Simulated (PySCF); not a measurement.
# C4H4 (1-buten-3-yne): TPSS/cc-pVDZ

Aim: the energy change on altering one bond length of C4H4 (1-buten-3-yne) at TPSS/cc-pVDZ, from 2 runs. The job is set up through a Python script.

Program for the calculation: PySCF 2.14.0.

1 further run of the same task is left out (set aside as unsound or not needed).

**The experiment to reproduce.**

From NIST CCCBDB, for the gas: dipole moment 0.22 D.

The results are compared with them further down.

### Step 1. The molecule

The species is C4H4 (8 atoms), meant as a singlet with charge 0. SMILES: `C#CC=C`. Geometry: relaxed at PBE0-D4/def2-TZVP.

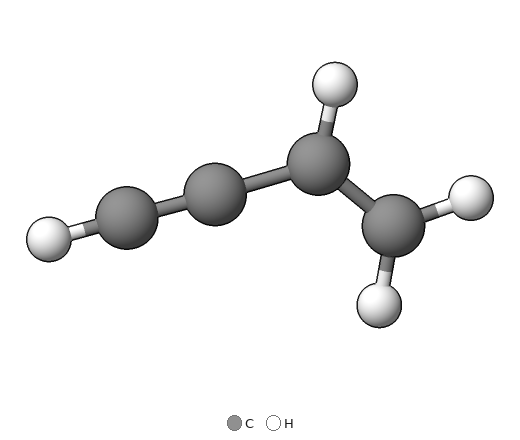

Viewed from a chosen angle; carbon grey, hydrogen white.

### Step 2. A single-point energy at TPSS/cc-pVDZ

job.py

```python
from pyscf import gto, dft

system = gto.Mole()
system.atom = '''
C     -2.062466     2.986145    -1.690058
C     -0.650746     1.579811    -0.595453
C      1.053163    -0.018859     0.716074
C      0.845898    -2.525165     0.820009
H     -3.320759     4.216338    -2.663342
H      2.607293     0.917916     1.678663
H      2.210261    -3.645792     1.854332
H     -0.682645    -3.510374    -0.120205
'''
system.max_memory = 1860
system.charge = 0
system.spin = 0
system.unit = 'bohr'
system.verbose = 4
system.basis = 'cc-pvdz'
system.build()

mf = dft.RKS(system, xc='tpss')
mf.conv_tol = 1e-10
mf.grids.level = 5
mf.kernel()
if not mf.converged:
    mf = mf.newton().run(mf.mo_coeff, mf.mo_occ)

e_tot = mf.e_tot
print('Final energy', e_tot)
```

Run with:

```console
$ OMP_NUM_THREADS=1 python job.py
```

Standard output:

```text
PySCF version 2.14.0

[INPUT] num. atoms = 8
[INPUT] num. electrons = 28
[INPUT] charge = 0
[INPUT] spin (= nelec alpha-beta = 2S) = 0
[INPUT] symmetry False subgroup None
[INPUT] Mole.unit = bohr
[INPUT] Symbol           X                Y                Z      unit          X                Y                Z       unit  Magmom
[INPUT]  1 C     -1.091410005497   1.580199882503  -0.894340178733 AA   -2.062466000000   2.986145000000  -1.690058000000 Bohr   0.0
[INPUT]  2 C     -0.344359953297   0.835999978761  -0.315100157774 AA   -0.650746000000   1.579811000000  -0.595453000000 Bohr   0.0
[INPUT]  3 C      0.557309858984  -0.009979753021   0.378930042132 AA    1.053163000000  -0.018859000000   0.716074000000 Bohr   0.0
[INPUT]  4 C      0.447629944363  -1.336259771813   0.433930075549 AA    0.845898000000  -2.525165000000   0.820009000000 Bohr   0.0
[INPUT]  5 H     -1.757269985757   2.231189983136  -1.409379891286 AA   -3.320759000000   4.216338000000  -2.663342000000 Bohr   0.0
[INPUT]  6 H      1.379720037791   0.485740228739   0.888310204415 AA    2.607293000000   0.917916000000   1.678663000000 Bohr   0.0
[INPUT]  7 H      1.169619751385  -1.929270042154   0.981270235880 AA    2.210261000000  -3.645792000000   1.854332000000 Bohr   0.0
[INPUT]  8 H     -0.361240177148  -1.857609922606  -0.063609746639 AA   -0.682645000000  -3.510374000000  -0.120205000000 Bohr   0.0

nuclear repulsion = 90.4501780203537
number of shells = 32
number of NR pGTOs = 132
number of NR cGTOs = 76
basis = cc-pvdz
ecp = {}

******** <class 'pyscf.dft.rks.RKS'> ********
method = RKS
initial guess = minao
damping factor = 0
level_shift factor = 0
DIIS = <class 'pyscf.scf.diis.CDIIS'>
diis_start_cycle = 1
diis_space = 8
diis_damp = 0
SCF conv_tol = 1e-10
SCF conv_tol_grad = None
SCF max_cycles = 50
direct_scf = True
direct_scf_tol = 1e-13
XC library pyscf.dft.libxc version 7.0.0
    S. Lehtola, C. Steigemann, M. J.T. Oliveira, and M. A.L. Marques.,  SoftwareX 7, 1–5 (2018)
XC functionals = tpss
    J. Tao, J. P. Perdew, V. N. Staroverov, and G. E. Scuseria.,  Phys. Rev. Lett. 91, 146401 (2003)
    J. Tao, J. P. Perdew, V. N. Staroverov, and G. E. Scuseria.,  Phys. Rev. Lett. 91, 146401 (2003)
radial grids:
    Treutler-Ahlrichs [JCP 102, 346 (1995); DOI:10.1063/1.469408] (M4) radial grids

becke partition: Becke, JCP 88, 2547 (1988); DOI:10.1063/1.454033
pruning grids: <function nwchem_prune>
grids dens level: 5
symmetrized grids: False
atomic radii adjust function: <function treutler_atomic_radii_adjust>
small_rho_cutoff = 0
Set gradient conv threshold to 1e-05
Initial guess from minao.
tot grids = 266072
init E= -155.108911193813
  HOMO = -0.30307517871482  LUMO = -0.12729042176425  gap/eV = 4.78335
cycle= 1 E= -154.727903963683  delta_E= 0.381  |g|= 0.382  |ddm|= 3.19
  HOMO = -0.150666971963288  LUMO = -0.00114578390217579  gap/eV = 4.06868
cycle= 2 E= -154.725728616854  delta_E= 0.00218  |g|= 0.393  |ddm|= 0.862
  HOMO = -0.219894518205491  LUMO = -0.0563459065326875  gap/eV = 4.45038
cycle= 3 E= -154.771505620111  delta_E= -0.0458  |g|= 0.0552  |ddm|= 0.462
  HOMO = -0.21928130888695  LUMO = -0.0546369279832422  gap/eV = 4.48020
cycle= 4 E= -154.771639356806  delta_E= -0.000134  |g|= 0.0493  |ddm|= 0.081
  HOMO = -0.218666725324148  LUMO = -0.0549556065904113  gap/eV = 4.45481
cycle= 5 E= -154.772299754656  delta_E= -0.00066  |g|= 0.00665  |ddm|= 0.0432
  HOMO = -0.218671364674812  LUMO = -0.0546553168676773  gap/eV = 4.46310
cycle= 6 E= -154.772312450789  delta_E= -1.27e-05  |g|= 0.00209  |ddm|= 0.00932
  HOMO = -0.218732063376889  LUMO = -0.0547850188496675  gap/eV = 4.46123
cycle= 7 E= -154.772313565614  delta_E= -1.11e-06  |g|= 0.000418  |ddm|= 0.002
  HOMO = -0.218733965531878  LUMO = -0.054794013997185  gap/eV = 4.46103
cycle= 8 E= -154.772313592309  delta_E= -2.67e-08  |g|= 0.000281  |ddm|= 0.000591
  HOMO = -0.218736937068867  LUMO = -0.054791410415612  gap/eV = 4.46119
cycle= 9 E= -154.772313616014  delta_E= -2.37e-08  |g|= 3.57e-05  |ddm|= 0.0003
  HOMO = -0.218736877823192  LUMO = -0.0547921232818243  gap/eV = 4.46116
cycle= 10 E= -154.772313616447  delta_E= -4.33e-10  |g|= 4.65e-06  |ddm|= 5.1e-05
  HOMO = -0.21873704732841  LUMO = -0.054792202283509  gap/eV = 4.46117
cycle= 11 E= -154.772313616454  delta_E= -7.22e-12  |g|= 6.27e-07  |ddm|= 6.64e-06
  HOMO = -0.218736875651367  LUMO = -0.0547920686714409  gap/eV = 4.46117
Extra cycle  E= -154.772313616455  delta_E= -7.96e-13  |g|= 6.24e-07  |ddm|= 1.42e-06
converged SCF energy = -154.772313616455
Final energy -154.77231361645474
```

Run time: 28 s. Hardware: 1 thread of Arm Neoverse V2, shared host; peak memory 0.42 GiB.

### Step 3. The distorted shape at the same level

input.py

```python
from pyscf import gto, dft

system = gto.M(
    atom='''
C       -0.991517       1.482537      -0.817073
C       -0.244467       0.738337      -0.237833
C        0.657203      -0.107643       0.456197
C        0.547523      -1.433923       0.511197
H       -1.757270       2.231190      -1.409380
H        1.479613       0.388077       0.965577
H        1.269513      -2.026933       1.058537
H       -0.261347      -1.955273       0.013657
''',
    max_memory=1860,
    basis='cc-pvdz',
    charge=0,
    verbose=4,
)

ks = dft.RKS(system, xc='tpss')
ks.conv_tol = 1e-10
ks.grids.level = 5
ks.kernel()
if not ks.converged:
    ks = ks.newton().run(ks.mo_coeff, ks.mo_occ)

etot = ks.e_tot
print('E(%s) = %.9f' % ('TPSS', etot))
```

Run with:

```console
$ OMP_NUM_THREADS=1 python input.py
```

Standard output:

```text
PySCF version 2.14.0

[INPUT] num. atoms = 8
[INPUT] num. electrons = 28
[INPUT] charge = 0
[INPUT] spin (= nelec alpha-beta = 2S) = 0
[INPUT] symmetry False subgroup None
[INPUT] Mole.unit = angstrom
[INPUT] Symbol           X                Y                Z      unit          X                Y                Z       unit  Magmom
[INPUT]  1 C     -0.991517000000   1.482537000000  -0.817073000000 AA   -1.873695577850   2.801588899534  -1.544044193777 Bohr   0.0
[INPUT]  2 C     -0.244467000000   0.738337000000  -0.237833000000 AA   -0.461975676494   1.395254717633  -0.449439233384 Bohr   0.0
[INPUT]  3 C      0.657203000000  -0.107643000000   0.456197000000 AA    1.241933678243  -0.203415789227   0.862087388848 Bohr   0.0
[INPUT]  4 C      0.547523000000  -1.433923000000   0.511197000000 AA    1.034668516900  -2.709721753715   0.966022325699 Bohr   0.0
[INPUT]  5 H     -1.757270000000   2.231190000000  -1.409380000000 AA   -3.320759026914   4.216338031868  -2.663342205440 Bohr   0.0
[INPUT]  6 H      1.479613000000   0.388077000000   0.965577000000 AA    2.796063340346   0.733359245243   1.824676082179 Bohr   0.0
[INPUT]  7 H      1.269513000000  -2.026933000000   1.058537000000 AA    2.399031881575  -3.830348242843   2.000345022719 Bohr   0.0
[INPUT]  8 H     -0.261347000000  -1.955273000000   0.013657000000 AA   -0.493874253477  -3.694930468757   0.025807989683 Bohr   0.0

nuclear repulsion = 89.8998170084488
number of shells = 32
number of NR pGTOs = 132
number of NR cGTOs = 76
basis = cc-pvdz
ecp = {}

******** <class 'pyscf.dft.rks.RKS'> ********
method = RKS
initial guess = minao
damping factor = 0
level_shift factor = 0
DIIS = <class 'pyscf.scf.diis.CDIIS'>
diis_start_cycle = 1
diis_space = 8
diis_damp = 0
SCF conv_tol = 1e-10
SCF conv_tol_grad = None
SCF max_cycles = 50
direct_scf = True
direct_scf_tol = 1e-13
XC library pyscf.dft.libxc version 7.0.0
    S. Lehtola, C. Steigemann, M. J.T. Oliveira, and M. A.L. Marques.,  SoftwareX 7, 1–5 (2018)
XC functionals = tpss
    J. Tao, J. P. Perdew, V. N. Staroverov, and G. E. Scuseria.,  Phys. Rev. Lett. 91, 146401 (2003)
    J. Tao, J. P. Perdew, V. N. Staroverov, and G. E. Scuseria.,  Phys. Rev. Lett. 91, 146401 (2003)
radial grids:
    Treutler-Ahlrichs [JCP 102, 346 (1995); DOI:10.1063/1.469408] (M4) radial grids

becke partition: Becke, JCP 88, 2547 (1988); DOI:10.1063/1.454033
pruning grids: <function nwchem_prune>
grids dens level: 5
symmetrized grids: False
atomic radii adjust function: <function treutler_atomic_radii_adjust>
small_rho_cutoff = 0
Set gradient conv threshold to 1e-05
[... 1 set-up line as earlier in the session ...]
tot grids = 266072
init E= -155.058367380669
  HOMO = -0.300619366910351  LUMO = -0.124783358891418  gap/eV = 4.78474
cycle= 1 E= -154.710880207765  delta_E= 0.347  |g|= 0.398  |ddm|= 3.24
  HOMO = -0.147181019745857  LUMO = 0.00522160735616373  gap/eV = 4.14709
cycle= 2 E= -154.689151253198  delta_E= 0.0217  |g|= 0.479  |ddm|= 0.932
  HOMO = -0.216127716076402  LUMO = -0.0547731181409525  gap/eV = 4.39068
cycle= 3 E= -154.748215430108  delta_E= -0.0591  |g|= 0.207  |ddm|= 0.574
  HOMO = -0.219336820763819  LUMO = -0.0545897603741703  gap/eV = 4.48300
cycle= 4 E= -154.759700537081  delta_E= -0.0115  |g|= 0.0258  |ddm|= 0.183
  HOMO = -0.217807253681754  LUMO = -0.0539704050462402  gap/eV = 4.45823
cycle= 5 E= -154.759866280417  delta_E= -0.000166  |g|= 0.00953  |ddm|= 0.0349
  HOMO = -0.217801160607707  LUMO = -0.0534561822411823  gap/eV = 4.47205
cycle= 6 E= -154.759890231016  delta_E= -2.4e-05  |g|= 0.00402  |ddm|= 0.0141
  HOMO = -0.21784284055899  LUMO = -0.053611110907962  gap/eV = 4.46897
cycle= 7 E= -154.759894201895  delta_E= -3.97e-06  |g|= 0.00182  |ddm|= 0.00488
  HOMO = -0.217881563672415  LUMO = -0.0536618086285885  gap/eV = 4.46865
cycle= 8 E= -154.759895151669  delta_E= -9.5e-07  |g|= 0.00023  |ddm|= 0.00172
  HOMO = -0.217882899609925  LUMO = -0.0536642122033761  gap/eV = 4.46862
cycle= 9 E= -154.759895167561  delta_E= -1.59e-08  |g|= 2.97e-05  |ddm|= 0.00026
  HOMO = -0.217882599625891  LUMO = -0.0536643735989468  gap/eV = 4.46861
cycle= 10 E= -154.759895167835  delta_E= -2.74e-10  |g|= 3.89e-06  |ddm|= 4.7e-05
  HOMO = -0.217882685554932  LUMO = -0.0536644678756657  gap/eV = 4.46861
cycle= 11 E= -154.759895167839  delta_E= -3.81e-12  |g|= 5.84e-07  |ddm|= 5.51e-06
  HOMO = -0.217882577021314  LUMO = -0.0536643639454226  gap/eV = 4.46861
Extra cycle  E= -154.759895167839  delta_E= 3.41e-13  |g|= 8.22e-07  |ddm|= 1.35e-06
converged SCF energy = -154.759895167839
E(TPSS) = -154.759895168
```

It took 28 s on 1 thread of Arm Neoverse V2, shared host; peak memory 0.42 GiB.

### Step 4. Summary of results

At TPSS/cc-pVDZ:

| quantity | value |
| --- | --- |
| first shape: total energy | -154.77231 Eh |
| first shape: dipole moment | 0.34 D |
| first shape: HOMO energy | -5.95 eV |
| first shape: LUMO energy | -1.49 eV |
| first shape: HOMO–LUMO gap | 4.46 eV |
| distorted shape: total energy | -154.75990 Eh |
| distorted shape: dipole moment | 0.18 D |
| distorted shape: HOMO energy | -5.93 eV |
| distorted shape: LUMO energy | -1.46 eV |
| distorted shape: HOMO–LUMO gap | 4.47 eV |
| energy change with the C1–H5 bond stretched from 1.064 to 1.224 Å | 0.338 eV |

**Reading.** With the C1–H5 bond stretched from 1.064 to 1.224 Å the energy rises by 0.34 eV (32.6 kJ/mol). The first shape isn't relaxed at this level, so the change isn't measured from a minimum. Mulliken charges (first shape) run from -0.40 on C1 to +0.46 on C2; they depend strongly on the basis. The measured dipole moment is 0.22 D (NIST CCCBDB); the computed value is 0.12 D (54 %) too high.
